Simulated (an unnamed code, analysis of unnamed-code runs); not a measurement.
# TiO2 (I4_1/amd), nudged elastic band: H transfer from O to O (q = +1)

How high is the barrier when H changes place in TiO2 (I4_1/amd)? The case: H transfer from O to O, charge +1, in a cell of 48 host atoms with 1 H put in.

Calculated with the unnamed code; plane-wave PAW DFT, PBEsol; nudged elastic band between two relaxed defect structures at fixed charge in a uniform background.

### 1. The starting structure

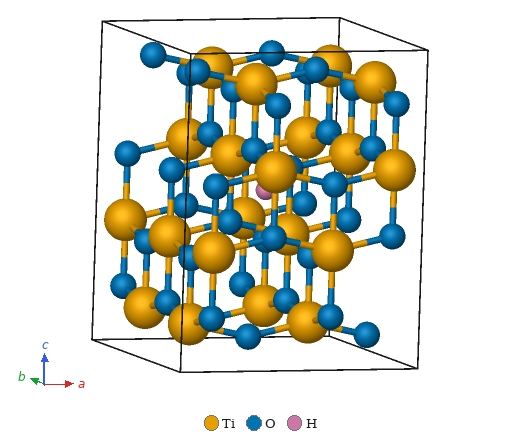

Start, viewed slightly off an axis; titanium orange, oxygen blue, hydrogen pink. Some periodic images of atoms are drawn too.

The cell holds 49 atoms: 16 Ti, 32 O and 1 H. Its edges and angles: a = 7.538 Å, b = 7.538 Å, c = 9.558 Å, α = 90.0°, β = 90.0°, γ = 90.0°. It derives from TiO2 (space group I4_1/amd). Nearest the centre at fractional (0.375, 0.250, 0.375): H49 at 0.23 Å, O12 at 1.23 Å, O29 at 1.23 Å, Ti2 at 1.52 Å, Ti27 at 1.52 Å, O10 at 2.65 Å, O22 at 2.65 Å, O31 at 2.65 Å. The cell carries charge +1.

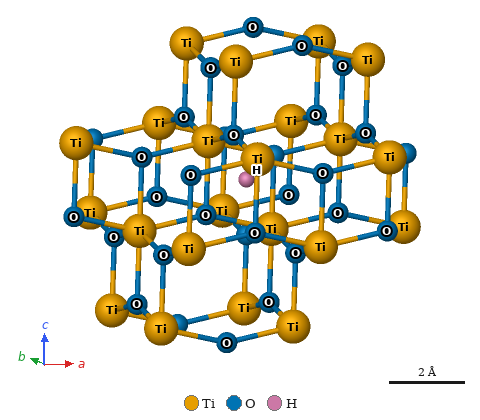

The atoms within 5 Å of the centre.

The cell's shortest repeat is 7.5 Å.

### 2. Relaxation of the start point, charge +1

A barrier is counted from a minimum, so both ends are relaxed first. Small random displacements break the symmetry of the ideal sites, so that the defect can distort if it gains by it. The charge of +1 is set by the electron count, and a uniform background keeps the cell neutral.

qp1_c48k1s.start/input.yaml reads:

```yaml
crystal:
  lattice:
    - [7.53758642, 0.0, 0.0]
    - [0.0, 7.53758642, 0.0]
    - [0.0, 0.0, 9.55830747]
  atoms:
    - { symbol: Ti, position: [0.0, 0.0, 0.0] }
    - { symbol: Ti, position: [0.25, 0.25, 0.5] }
    - { symbol: Ti, position: [0.0, 0.25, 0.25] }
    - { symbol: Ti, position: [0.25, 0.0, 0.75] }
    - { symbol: O, position: [0.0, 0.25, 0.45743051] }
    - { symbol: O, position: [0.25, 0.0, 0.95743051] }
    - { symbol: O, position: [0.0, 0.0, 0.20743051] }
    - { symbol: O, position: [0.25, 0.25, 0.70743051] }
    - { symbol: O, position: [0.0, 0.25, 0.04256949] }
    - { symbol: O, position: [0.25, 0.0, 0.54256949] }
    - { symbol: O, position: [0.0, 0.0, 0.79256949] }
    - { symbol: O, position: [0.25, 0.25, 0.29256949] }
    - { symbol: Ti, position: [0.0, 0.5, 0.0] }
    - { symbol: Ti, position: [0.25, 0.75, 0.5] }
    - { symbol: Ti, position: [0.0, 0.75, 0.25] }
    - { symbol: Ti, position: [0.25, 0.5, 0.75] }
    - { symbol: O, position: [0.0, 0.75, 0.45743051] }
    - { symbol: O, position: [0.25, 0.5, 0.95743051] }
    - { symbol: O, position: [0.0, 0.5, 0.20743051] }
    - { symbol: O, position: [0.25, 0.75, 0.70743051] }
    - { symbol: O, position: [0.0, 0.75, 0.04256949] }
    - { symbol: O, position: [0.25, 0.5, 0.54256949] }
    - { symbol: O, position: [0.0, 0.5, 0.79256949] }
    - { symbol: O, position: [0.25, 0.75, 0.29256949] }
    - { symbol: Ti, position: [0.5, 0.0, 0.0] }
    - { symbol: Ti, position: [0.75, 0.25, 0.5] }
    - { symbol: Ti, position: [0.5, 0.25, 0.25] }
    - { symbol: Ti, position: [0.75, 0.0, 0.75] }
    - { symbol: O, position: [0.5, 0.25, 0.45743051] }
    - { symbol: O, position: [0.75, 0.0, 0.95743051] }
    - { symbol: O, position: [0.5, 0.0, 0.20743051] }
    - { symbol: O, position: [0.75, 0.25, 0.70743051] }
    - { symbol: O, position: [0.5, 0.25, 0.04256949] }
    - { symbol: O, position: [0.75, 0.0, 0.54256949] }
    - { symbol: O, position: [0.5, 0.0, 0.79256949] }
    - { symbol: O, position: [0.75, 0.25, 0.29256949] }
    - { symbol: Ti, position: [0.5, 0.5, 0.0] }
    - { symbol: Ti, position: [0.75, 0.75, 0.5] }
    - { symbol: Ti, position: [0.5, 0.75, 0.25] }
    - { symbol: Ti, position: [0.75, 0.5, 0.75] }
    - { symbol: O, position: [0.5, 0.75, 0.45743051] }
    - { symbol: O, position: [0.75, 0.5, 0.95743051] }
    - { symbol: O, position: [0.5, 0.5, 0.20743051] }
    - { symbol: O, position: [0.75, 0.75, 0.70743051] }
    - { symbol: O, position: [0.5, 0.75, 0.04256949] }
    - { symbol: O, position: [0.75, 0.5, 0.54256949] }
    - { symbol: O, position: [0.5, 0.5, 0.79256949] }
    - { symbol: O, position: [0.75, 0.75, 0.29256949] }
    - { symbol: H, position: [0.39855, 0.25, 0.390478] }
total_charge: 1
basis:
  ecutwfc: 420
  xc_grid: 2
hamiltonian:
  xc: pbesol
kpoints:
  mp_grid: { grid: [1, 1, 1], shift: [0.25, 0.25, 0.25] }
scf:
  occupations: { method: fixed }
  max_iter: 100
output:
  forces: true
relax:
  f_tol: 0.02
  max_steps: 70
  random_displacement: { amplitude: 0.03, seed: 2819 }
```

The run is started by

```bash
> dft run input.yaml --threads 32 --pin off --max-ram 84787MiB --backend cuda --events-out ev --progress --plain --runs-dir out --max-vram 78GiB
```

Numbers of over 12 decimals in the logs are rounded to 6 here.

What it wrote:

```text
[... repeated set-up lines and file paths are left out, and long positions are rounded to six places ...]
The last accepted step is kept in <dir> (removed where the run ends without a failure and the disk answers)
Engine: dft, aarch64-unknown-linux-gnu
Pseudopotentials: kind: paw
Pseudopotential: Ti, paw, valence charge 12, recommended cutoff 420 eV (normal), Ti.paw
Pseudopotential: O, paw, valence charge 6, recommended cutoff 420 eV (normal), O.paw
Pseudopotential: H, paw, valence charge 1, recommended cutoff 420 eV (normal), H.paw
Functional definition: PBEsol
  exchange = pbesol_x
  correlation = pbesol_c
[...]
Crystal: 49 atoms, lattice volume = 543.057 Å³
Basis set: ecut = 420 eV, 10615 PW (Γ), exchange–correlation on 108×108×128 points (8 copies of the dense FFT grid, shifted against one another)
Bands: 241, of which v1, the nominal top of the filled ones, is band 192 counted from 1 (191 counted from 0)
Symmetry: 1 space group operations
k-points: 1
Non-local potential: Ti, projectors of the file, l = 0: 3, l = 1: 2, l = 2: 3, l = 3: 1
Non-local potential: O, projectors of the file, l = 0: 2, l = 1: 2, l = 2: 1
Non-local potential: H, projectors of the file, l = 0: 2, l = 1: 1
PAW form: soft (Blöchl's): semilocal exchange-correlation on the pseudo side does not see the compensation charge
PAW frozen core: Ti, regenerated for the run's functional, and the local potential with it (the file was generated under x = pbe(κ = 0.804, μ = 0.219515), c = pbe(β = 0.066725))
PAW frozen core: O, regenerated for the run's functional, and the local potential with it (the file was generated under x = pbe(κ = 0.804, μ = 0.219515), c = pbe(β = 0.066725))
PAW one-centre angular grid: Ti, 590 points (default); XC on 64 Gauss nodes
PAW one-centre angular grid: O, 110 points (default); XC on 64 Gauss nodes
PAW one-centre angular grid: H, 110 points (default); XC on 64 Gauss nodes
Initial density: superposition of atomic densities (neutral atoms scaled as one to the charged cell's electrons: chi_scale 0, normalization atom), corrected by the library's trained network
Initial wavefunctions: pseudopotential atomic-orbital guess
[...]
Functional: x = pbesol(κ = 0.804, μ = 0.123457), c = pbesol(β = 0.046)
SCF iter   1: F=—  HF=-57619.088888 eV  |F-HF|=—  |Δ(HF+E_count)|=         —  Δρ=1.61e-2  dr2=1.35e0  ethr=1.77e-3  ⟨swp⟩=3.0  Hψ=735  notcnv=0  defer=47
preconditioner: auto → Resta (q_TF=auto, 2.575 Å⁻¹)  ε∞=8.0  [insulator: Δε(μ)=2.425 eV  Ē_g=9.629 eV  n_scr=138 (ndim 8)  ℏωp=25.5 eV  f_vac=0.102  ε∞_Penn≈8.0]
SCF iter   2: F=—  HF=-57618.876180 eV  |F-HF|=—  |Δ(HF+E_count)|=   2.13e-1  Δρ=7.74e-3  dr2=2.95e-1  ethr=3.50e-4  ⟨swp⟩=3.0  Hψ=389  notcnv=0  defer=46
[...]
SCF iter   9: F=-57618.830521 eV  HF=-57618.830521 eV  |F-HF|=2.80e-7  |Δ(HF+E_count)|=   2.02e-6  Δρ=1.46e-5  dr2=1.36e-6  ethr=2.60e-9  ⟨swp⟩=4.0  Hψ=685  notcnv=0
SCF 1 converged in 9 iterations: F = -57618.830521 eV  dr2 = 1.36e-6
  greatest PAW one-centre occupation: 0.999 electrons in one spin orbital (limit 2), on the Ti atom at site 15 (counted from 0), in its partial waves of l = 0
relax step   1: F+E_penalty+E_count = -57618.83052122 eV  Δ(F+E_penalty+E_count) = +0.000e0 eV  max|allowed force component| = 7.984e0 eV/Å  Δτ_max = 0.0000 Å  (9 SCF iters, dr2 threshold 1.00e-5 eV, accepted)
[... the SCF cycles and remarks between the steps are left out from here to the last step ...]
relax step   2: F+E_penalty+E_count = -57620.54373351 eV  Δ(F+E_penalty+E_count) = -1.713e0 eV  max|allowed force component| = 3.776e0 eV/Å  Δτ_max = 0.1305 Å  (7 SCF iters, dr2 threshold 1.00e-4 eV, accepted)
relax step   3: F+E_penalty+E_count = -57620.69395818 eV  Δ(F+E_penalty+E_count) = -1.502e-1 eV  max|allowed force component| = 2.125e0 eV/Å  Δτ_max = 0.2000 Å  (8 SCF iters, dr2 threshold 1.00e-4 eV, accepted)
relax step   5: F+E_penalty+E_count = -57621.15476340 eV  Δ(F+E_penalty+E_count) = -6.959e-2 eV  max|allowed force component| = 3.199e0 eV/Å  Δτ_max = 0.1464 Å  (7 SCF iters, dr2 threshold 1.00e-4 eV, accepted)
relax step   8: F+E_penalty+E_count = -57621.65768213 eV  Δ(F+E_penalty+E_count) = -1.134e-1 eV  max|allowed force component| = 1.603e0 eV/Å  Δτ_max = 0.1935 Å  (6 SCF iters, dr2 threshold 5.04e-5 eV, accepted)
relax step  11: F+E_penalty+E_count = -57622.43403898 eV  Δ(F+E_penalty+E_count) = -3.318e-1 eV  max|allowed force component| = 1.029e0 eV/Å  Δτ_max = 0.1949 Å  (6 SCF iters, dr2 threshold 1.00e-4 eV, accepted)
relax step  14: F+E_penalty+E_count = -57623.07484588 eV  Δ(F+E_penalty+E_count) = -1.268e-1 eV  max|allowed force component| = 2.311e-1 eV/Å  Δτ_max = 0.2000 Å  (6 SCF iters, dr2 threshold 8.62e-5 eV, accepted)
relax step  17: F+E_penalty+E_count = -57623.10452486 eV  Δ(F+E_penalty+E_count) = -1.232e-2 eV  max|allowed force component| = 5.558e-2 eV/Å  Δτ_max = 0.0707 Å  (6 SCF iters, dr2 threshold 1.41e-5 eV, accepted)
[...]
SCF 19 converged in 9 iterations: F = -57623.104869 eV  dr2 = 1.98e-8
[...]
relax step  20: F+E_penalty+E_count = -57623.10532400 eV  Δ(F+E_penalty+E_count) = -4.550e-4 eV  max|allowed force component| = 2.174e-2 eV/Å  Δτ_max = 0.0077 Å  (7 SCF iters, accepted)
[...]
SCF converged after 5 iterations
[...]
[... 1 atom left out ...]
  atom  43  O      0.00008519    -0.00000480    -0.00074410
  [... 5 atoms left out ...]
  atom  49  H     -0.00013301    -0.00051031    -0.00079201
  max |Σ_I F_I| component: 2.56e-5 eV/Å
--- Relaxed structure (21 steps of the walk, 19 accepted, 0 SCFs on fresh bases) ---
  F+E_penalty+E_count = -57623.10535313 eV   max|allowed force component| = 2.858e-3 eV/Å
  atoms:
    - { symbol: Ti, position: [-0.002124, -0.005848, -0.002728] }
    - { symbol: Ti, position: [0.236854, 0.243030, 0.501552] }
    [... 7 atoms left out ...]
    - { symbol: O, position: [0.268821, -0.000994, 0.538820] }
    [... 1 atom left out ...]
    - { symbol: O, position: [0.250686, 0.239959, 0.294474] }
    [... 9 atoms left out ...]
    - { symbol: O, position: [0.234767, 0.497245, 0.541021] }
    [... 4 atoms left out ...]
    - { symbol: Ti, position: [0.498378, 0.243390, 0.237578] }
    [... 1 atom left out ...]
    - { symbol: O, position: [0.498067, 0.300951, 0.461714] }
    [... 1 atom left out ...]
    - { symbol: O, position: [0.498315, -0.005626, 0.206862] }
    [... 4 atoms left out ...]
    - { symbol: O, position: [0.745541, 0.239430, 0.294387] }
    [... 6 atoms left out ...]
    - { symbol: O, position: [0.498674, 0.495733, 0.203161] }
    [... 5 atoms left out ...]
    - { symbol: H, position: [0.498492, 0.432263, 0.469297] }
```

Run time: 8.2 s. Hardware: 1 × NVIDIA GB200 with 32 threads of Arm Neoverse V2, shared host; peak memory 1.2 GiB; 43 s of CPU time.

Step by step:

```csv
step,energy less that of the first step (eV),largest force component (eV/Å)
1,0.0000,7.9836
2,-1.7132,3.7760
3,-1.8634,2.1251
4,-2.2547,1.4897
5,-2.3242,3.1992
6,-2.5984,0.5760
7,-2.7138,0.8977
8,-2.8272,1.6030
9,-2.9924,2.0039
10,-3.2718,1.7756
11,-3.6035,1.0287
12,-3.8731,0.6597
13,-4.1176,0.4578
14,-4.2443,0.2311
15,-4.2151,0.4432
16,-4.2617,0.2355
17,-4.2740,0.0556
18,-4.2674,0.0873
19,-4.2743,0.0631
20,-4.2748,0.0217
21,-4.2748,0.0029
```

Relaxation steps 15, 18 were tried and not accepted.

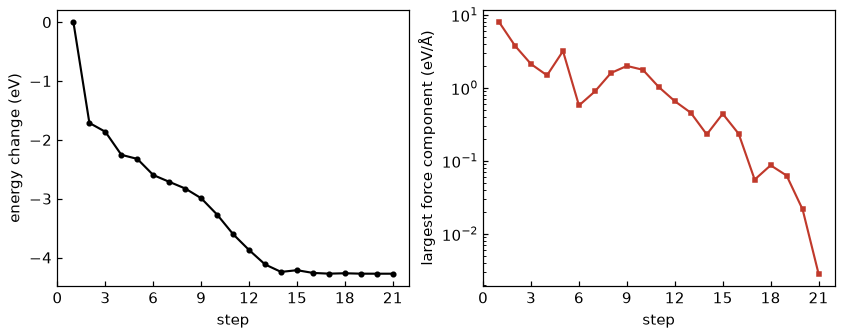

Energy and largest force along the relaxation.

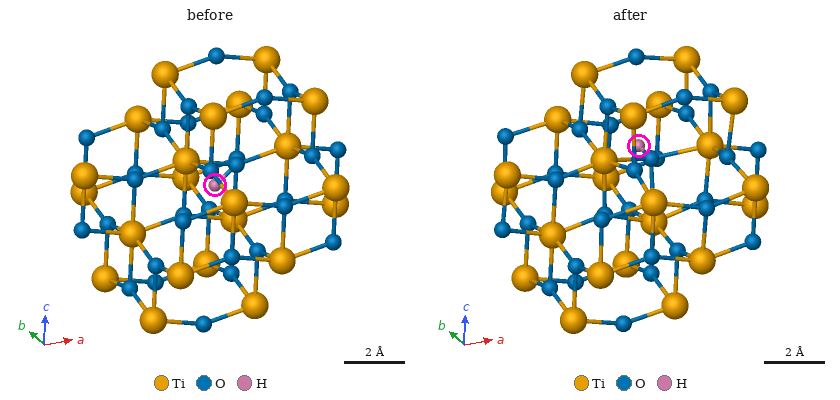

Before and after: the atoms that start within 5 Å of the centre. H49, which moves most, is ringed if it is among them.

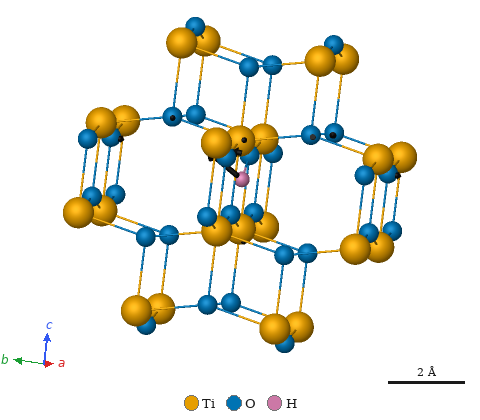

Displacements in the relaxation from the typed sites near the centre, scaled, the mean shift taken out; the longest in the cell stands for 1.74 Å.

The atoms that moved most (Å, from the sites as typed, ahead of the random displacement, the mean shift of all atoms taken out):

```csv
atom,dx,dy,dz,length
H49,0.752,1.371,0.755,1.737
O29,-0.016,0.382,0.043,0.384
O41,-0.016,-0.212,-0.017,0.213
O34,-0.175,-0.011,-0.037,0.179
O10,0.141,-0.010,-0.034,0.145
Ti27,-0.013,-0.052,-0.117,0.129
O22,-0.116,-0.023,-0.013,0.119
Ti2,-0.100,-0.055,0.017,0.115
```

Neighbours of H49 at the end:

```csv
atom,distance (Å)
O29,0.992
O46,2.151
O22,2.159
O41,2.190
Ti26,2.448
Ti2,2.453
O43,2.588
Ti27,2.633
```

Numbers from this step:

```yaml
free_energy: -57623.1054 eV
r_m_s_move_of_the_farther_half_of_the_atoms: 0.02632 Å
largest_move_from_the_ideal_geometry_of_this_structure_a_common_shift_of_the_far_atoms_taken_out: 1.771 Å
```

The relaxation gained 4.275 eV and ended with a largest force component of 0.0029 eV/Å.

### 3. Relaxation of the end point, charge +1

The end point is relaxed in the same cell and settings, so that the two energies compare. Atoms more than 3.2 Å from the middle of the hop start where the first relaxation left them, the nearer ones on or close to their ideal places, with small random displacements.

qp1_c48k1s.end/input.yaml reads:

```yaml
crystal:
  lattice:
    - [7.53758642, 0.0, 0.0]
    - [0.0, 7.53758642, 0.0]
    - [0.0, 0.0, 9.55830747]
  atoms:
    - { symbol: Ti, position: [-0.00045154, -0.00287581, -0.00089112] }
    - { symbol: Ti, position: [0.25, 0.25, 0.5] }
    - { symbol: Ti, position: [0.0, 0.25, 0.25] }
[... 1 atom line left out ...]
    - { symbol: O, position: [0.0, 0.25, 0.45743051] }
[... 4 atom lines left out ...]
    - { symbol: O, position: [0.25, 0.0, 0.54256949] }
[... 1 atom line left out ...]
    - { symbol: O, position: [0.25, 0.25, 0.29256949] }
[... 9 atom lines left out ...]
    - { symbol: O, position: [0.25, 0.5, 0.54256949] }
[... 4 atom lines left out ...]
    - { symbol: Ti, position: [0.5, 0.25, 0.25] }
[... 1 atom line left out ...]
    - { symbol: O, position: [0.5, 0.25, 0.45743051] }
[... 1 atom line left out ...]
    - { symbol: O, position: [0.5, 0.0, 0.20743051] }
[... 4 atom lines left out ...]
    - { symbol: O, position: [0.75, 0.25, 0.29256949] }
[... 6 atom lines left out ...]
    - { symbol: O, position: [0.5, 0.5, 0.20743051] }
[... 5 atom lines left out ...]
    - { symbol: H, position: [0.35145, 0.25, 0.359522] }
total_charge: 1
basis:
  ecutwfc: 420
  xc_grid: 2
hamiltonian:
  xc: pbesol
kpoints:
  mp_grid: { grid: [1, 1, 1], shift: [0.25, 0.25, 0.25] }
scf:
  occupations: { method: fixed }
  max_iter: 100
output:
  forces: true
relax:
  f_tol: 0.02
  max_steps: 70
  random_displacement: { amplitude: 0.01, seed: 2819 }
```

What it wrote:

```text
[...]
Crystal: 49 atoms, lattice volume = 543.057 Å³
Basis set: ecut = 420 eV, 10615 PW (Γ), exchange–correlation on 108×108×128 points (8 copies of the dense FFT grid, shifted against one another)
Bands: 241, of which v1, the nominal top of the filled ones, is band 192 counted from 1 (191 counted from 0)
Symmetry: 1 space group operations
k-points: 1
[...]
SCF iter   1: F=—  HF=-57619.131971 eV  |F-HF|=—  |Δ(HF+E_count)|=         —  Δρ=1.62e-2  dr2=1.37e0  ethr=1.77e-3  ⟨swp⟩=3.0  Hψ=734  notcnv=0  defer=47
[...]
SCF iter   2: F=—  HF=-57618.916344 eV  |F-HF|=—  |Δ(HF+E_count)|=   2.16e-1  Δρ=7.75e-3  dr2=2.97e-1  ethr=3.56e-4  ⟨swp⟩=3.0  Hψ=390  notcnv=0  defer=45
[...]
SCF iter   9: F=-57618.869892 eV  HF=-57618.869891 eV  |F-HF|=2.54e-7  |Δ(HF+E_count)|=   2.16e-6  Δρ=1.51e-5  dr2=1.46e-6  ethr=2.60e-9  ⟨swp⟩=4.0  Hψ=685  notcnv=0
SCF 1 converged in 9 iterations: F = -57618.869892 eV  dr2 = 1.46e-6
[...]
[... 1 atom left out ...]
  atom  43  O     -0.00164790    -0.00068731     0.00033775
  [... 5 atoms left out ...]
  atom  49  H     -0.00106783     0.00530167     0.00029633
  max |Σ_I F_I| component: 2.12e-5 eV/Å
--- Relaxed structure (20 steps of the walk, 19 accepted, 0 SCFs on fresh bases) ---
  F+E_penalty+E_count = -57623.10659571 eV   max|allowed force component| = 6.417e-3 eV/Å
  atoms:
    - { symbol: Ti, position: [0.002355, -0.003701, 0.000130] }
    - { symbol: Ti, position: [0.251393, 0.242440, 0.512096] }
    [... 7 atoms left out ...]
    - { symbol: O, position: [0.251567, -0.006511, 0.542773] }
    [... 1 atom left out ...]
    - { symbol: O, position: [0.251969, 0.299553, 0.287736] }
    [... 9 atoms left out ...]
    - { symbol: O, position: [0.251119, 0.494816, 0.546592] }
    [... 4 atoms left out ...]
    - { symbol: Ti, position: [0.512599, 0.240232, 0.248157] }
    [... 1 atom left out ...]
    - { symbol: O, position: [0.499050, 0.239552, 0.455370] }
    [... 1 atom left out ...]
    - { symbol: O, position: [0.481221, -0.002289, 0.211342] }
    [... 4 atoms left out ...]
    - { symbol: O, position: [0.751832, 0.235869, 0.292309] }
    [... 6 atoms left out ...]
    - { symbol: O, position: [0.515419, 0.496084, 0.208325] }
    [... 5 atoms left out ...]
    - { symbol: H, position: [0.252451, 0.430853, 0.280091] }
```

Run time: 9.1 s. Hardware: 1 × NVIDIA GB200 with 32 threads; peak memory 1.2 GiB; 43 s of CPU time.

Step by step:

```csv
step,energy less that of the first step (eV),largest force component (eV/Å)
1,0.0000,7.3942
2,-1.6846,3.3956
3,-1.9042,1.7543
4,-2.2617,1.4699
5,-2.2565,1.8414
6,-2.4731,0.4182
7,-2.5135,0.2925
8,-2.5692,0.5419
9,-2.6732,0.7289
10,-2.8473,0.8580
11,-3.0521,1.2037
12,-3.4184,0.8398
13,-3.7260,1.0528
14,-3.9834,0.6069
15,-4.1570,0.4434
16,-4.2230,0.1882
17,-4.2355,0.0930
18,-4.2363,0.0351
19,-4.2366,0.0227
20,-4.2367,0.0064
```

Relaxation step 5 was tried and not accepted.

The atoms that moved most (Å, from the sites as typed, ahead of the random displacement):

```csv
atom,dx,dy,dz,length
H49,-0.747,1.362,-0.759,1.729
O12,0.014,0.373,-0.046,0.376
O24,0.014,-0.220,0.013,0.221
O34,0.169,-0.055,0.052,0.186
O7,0.177,-0.004,0.049,0.184
O41,0.014,0.156,0.012,0.158
O31,-0.142,-0.018,0.038,0.148
Ti2,0.010,-0.058,0.116,0.130
```

Neighbours of H49 at the end:

```csv
atom,distance (Å)
O12,0.992
O43,2.154
O19,2.157
O24,2.186
Ti27,2.450
Ti3,2.453
O22,2.593
Ti2,2.633
```

Numbers from this step:

| Property | Result |
| --- | --- |
| free energy | -57623.1066 eV |
| r.m.s. move of the farther half of the atoms | 0.02744 Å |
| largest move from the ideal geometry of this structure, a common shift of the far atoms taken out | 1.766 Å |

The relaxation gained 4.237 eV and ended with a largest force component of 0.0064 eV/Å. The end lies 0.001 eV below the start.

[end of part 1 of 2]

[Logs are printed without paths, hosts, clocks, repeated set-up lines and the standing remarks that a program may print on its own settings, such as how far it seeks lower states.]

[Hosts, paths, dates, database ids (printed as entryN), source tags and the programs' standing remarks are cut or masked in the printed files.]
